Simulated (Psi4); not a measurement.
**HSE06/cc-pVTZ run of OF2 (oxygen difluoride)**

What is the vertical ionisation energy of OF2 (oxygen difluoride) at HSE06/cc-pVTZ? 

Program for the calculation: Psi4 1.11.

**Measured values to compare with.**

From NIST CCCBDB, for the gas: dipole moment 0.3 D.

The runs below are set against these values where they give the same quantity.

**1. Starting point**

The species is OF2 (3 atoms), meant as a singlet with charge 0. SMILES: `FOF`. Geometry: relaxed at PBE0-D4/def2-TZVP.

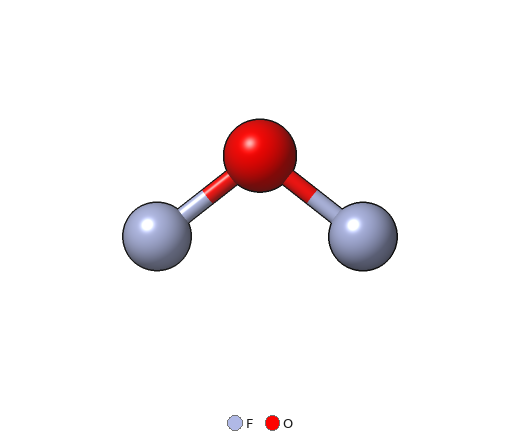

The structure, seen from a chosen angle (fluorine light blue, oxygen red).

**2. The energy at HSE06/cc-pVTZ**

Input file input.json:

```json
{
 "schema_name": "qcschema_input",
 "schema_version": 1,
 "molecule": {
  "schema_name": "qcschema_molecule",
  "schema_version": 2,
  "symbols": ["F", "O", "F"],
  "geometry": [1.80145702, -0.64243129, 0.92269657, 0.00098266, 1.06563546, 0.11723861, -1.80243967, -0.42322306, -1.03993518],
  "molecular_charge": 0,
  "molecular_multiplicity": 1,
  "fix_symmetry": "c1"
 },
 "driver": "energy",
 "model": {
  "method": "hse06",
  "basis": "cc-pVTZ"
 },
 "keywords": {
  "puream": true,
  "e_convergence": 1e-09,
  "d_convergence": 1e-08,
  "scf_type": "pk",
  "dft_radial_points": 99,
  "dft_spherical_points": 590
 }
}
```

The run is started by

```
$ psi4 --qcschema input.json -n 1 --memory 2200MB
```

stdout, cut to the lines that bear on the results:

```text
[...]
  Running in c1 symmetry.
[...]
  Nuclear repulsion =   74.899326465637344
[...]
  Multiplicity = 1
[...]
  Nalpha       = 13
  Nbeta        = 13
[...]
    Number of basis functions: 90
[...]
   @RKS iter   1:  -274.49908891989941   -3.39037e-01   3.64278e-03 DIIS/ADIIS
[...]
   @RKS iter  11:  -274.52593392197889   -1.19371e-12   7.84366e-10 DIIS
[...]
    Orbital Energies [Eh]
    ---------------------
    Doubly Occupied:
       1A    -24.841072     2A    -24.841065     3A    -19.416256
       4A     -1.375336     5A     -1.255414     6A     -0.953911
       7A     -0.629987     8A     -0.583588     9A     -0.561915
      10A     -0.467635    11A     -0.450582    12A     -0.447323
      13A     -0.335490
[...]
  @RKS Final Energy:  -274.52593392197889
   => Energetics <=
    Nuclear Repulsion Energy =             74.8993264656373441
    One-Electron Energy =                -530.4024206864622784
    Two-Electron Energy =                 203.4230609049982661
    DFT Exchange-Correlation Energy =     -22.4459006061522288
    Empirical Dispersion Energy =           0.0000000000000000
    VV10 Nonlocal Energy =                  0.0000000000000000
    Total Energy =                       -274.5259339219788899
[...]
 Multipole Moments:
 ------------------------------------------------------------------------------------
     Multipole            Electronic (a.u.)      Nuclear  (a.u.)        Total (a.u.)
 ------------------------------------------------------------------------------------
 L = 1.  Multiply by 2.5417464519 to convert [e a0] to [Debye]
 Dipole X            :         -0.0201443            0.0256463            0.0055020
 Dipole Y            :         -0.3755755            0.4778271            0.1022516
 Dipole Z            :         -0.0000000            0.0000000           -0.0000000
 Magnitude           :                                                    0.1023996
[...]
```

The result, in JSON:

```text
{
 "driver": "energy",
 "model": {
  "method": "hse06",
  "basis": "cc-pVTZ"
 },
 "success": true,
 "return_result": -274.5259339219789,
 "properties": {
  "calcinfo_nbasis": 90,
  "calcinfo_nmo": 90,
  "calcinfo_nalpha": 13,
  "calcinfo_nbeta": 13,
  "calcinfo_natom": 3,
  "nuclear_repulsion_energy": 74.89932646563734,
  "return_energy": -274.5259339219789,
  "scf_one_electron_energy": -530.4024206864623,
  "scf_two_electron_energy": 203.42306090499827,
  "scf_xc_energy": -22.44590060615223,
  "scf_dipole_moment": [0.005502028413582688, 0.10225162877253119, -1.2422583422113374e-15],
  "scf_total_energy": -274.5259339219789,
  "scf_iterations": 11
 }
}
```

Wall time 32 s (1 thread of Intel Xeon at 2.50GHz (Skylake/Cascade Lake), shared host); peak memory 0.79 GiB.

**3. The doublet cation: energy and gradient at UHSE06/cc-pVTZ**

Input file f2o.dat:

```
memory 2200 mb

molecule {
  1 2
  F
  O 1 r2
  F 2 r3 1 a3

  r2 = 1.380733
  r3 = 1.380745
  a3 = 103.90453
  symmetry c1
  no_reorient
  no_com
}

set {
  reference uks
  puream true
  e_convergence 1e-09
  d_convergence 1e-08
  scf_type pk
  dft_radial_points 99
  dft_spherical_points 590
  maxiter 100
}

e, wfn = gradient("hse06/cc-pVTZ", return_wfn=True)
oeprop(wfn, "MULLIKEN_CHARGES", "MAYER_INDICES", "QUADRUPOLE")
```

The run is started by

```
$ psi4 -i f2o.dat -o f2o.out -n 1
```

f2o.out, cut to the lines that bear on the results:

```text
[...]
  Running in c1 symmetry.
[...]
  Nuclear repulsion =   74.899333547315663
[...]
  Multiplicity = 2
[...]
  Nalpha       = 13
  Nbeta        = 12
[...]
    Number of basis functions: 90
[...]
   @UKS iter   1:  -273.92857208328508    2.31480e-01   6.37395e-03 ADIIS/DIIS
[...]
   @UKS iter  14:  -274.04642204007553    1.27898e-11   4.30070e-09 DIIS
[...]
   @S^2 Observed:                7.543920878E-01
[...]
  @UKS Final Energy:  -274.04642204007553
   => Energetics <=
    Nuclear Repulsion Energy =             74.8993335473156634
    One-Electron Energy =                -519.8717710906225875
    Two-Electron Energy =                 192.9655132515289608
    DFT Exchange-Correlation Energy =     -22.0394977482975634
    Empirical Dispersion Energy =           0.0000000000000000
    VV10 Nonlocal Energy =                  0.0000000000000000
    Total Energy =                       -274.0464220400755266
[...]
  -Total Gradient:
     Atom            X                  Y                   Z
    ------   -----------------  -----------------  -----------------
       1        0.006390697437     0.059569166377     0.000000000000
       2       -0.065733989147    -0.051441893021     0.000000000000
       3        0.059362579036    -0.008112182679    -0.000000000000
[...]
 Multipole Moments:
 ------------------------------------------------------------------------------------
     Multipole            Electronic (a.u.)      Nuclear  (a.u.)        Total (a.u.)
 ------------------------------------------------------------------------------------
 L = 1.  Multiply by 2.5417464519 to convert [e a0] to [Debye]
 Dipole X            :          0.1406300           -0.3768309           -0.2362009
 Dipole Y            :          0.1100763           -0.2949151           -0.1848388
 Dipole Z            :         -0.0000000            0.0000000           -0.0000000
 Magnitude           :                                                    0.2999270
 L = 2.  Multiply by 1.3450342976 to convert [e a0^2] to [Debye ang]
 Quadrupole XX       :        -45.6336920           37.7549078           -7.8787842
 Quadrupole XY       :         29.0540626          -29.9290472           -0.8749847
[...]
```

Run time: 75 s. Hardware: 1 thread of Intel Xeon at 2.50GHz (Skylake/Cascade Lake), shared host; peak memory 0.79 GiB.

**4. What came out**

Level: HSE06/cc-pVTZ.

| quantity | value |
| --- | --- |
| singlet OF2: total energy | -274.52593 Eh |
| singlet OF2: dipole moment | 0.26 D |
| singlet OF2: HOMO energy | -9.13 eV |
| singlet OF2: LUMO energy | -2.20 eV |
| singlet OF2: HOMO–LUMO gap | 6.93 eV |
| doublet cation: total energy | -274.04642 Eh |
| doublet cation: HOMO energy (highest over α and β) | -21.51 eV |
| doublet cation: LUMO energy (lowest over α and β) | -16.93 eV |
| doublet cation: ⟨S²⟩ | 0.754 |
| doublet cation: largest force on an atom | 4.292 eV/Å |
| vertical ionisation energy (to the doublet cation) | 13.048 eV |

In words: The vertical ionisation energy comes to 13.05 eV (301 kcal/mol). −ε(HOMO) before ionisation, 9.13 eV, is 3.92 eV below this ionisation energy. At HSE06/cc-pVTZ: The measured dipole moment is 0.30 D (NIST CCCBDB); the computed value is 0.04 D (13 %) too low. Mulliken charges (doublet cation) run from +0.23 on F1 to +0.53 on O2; they depend strongly on the basis.
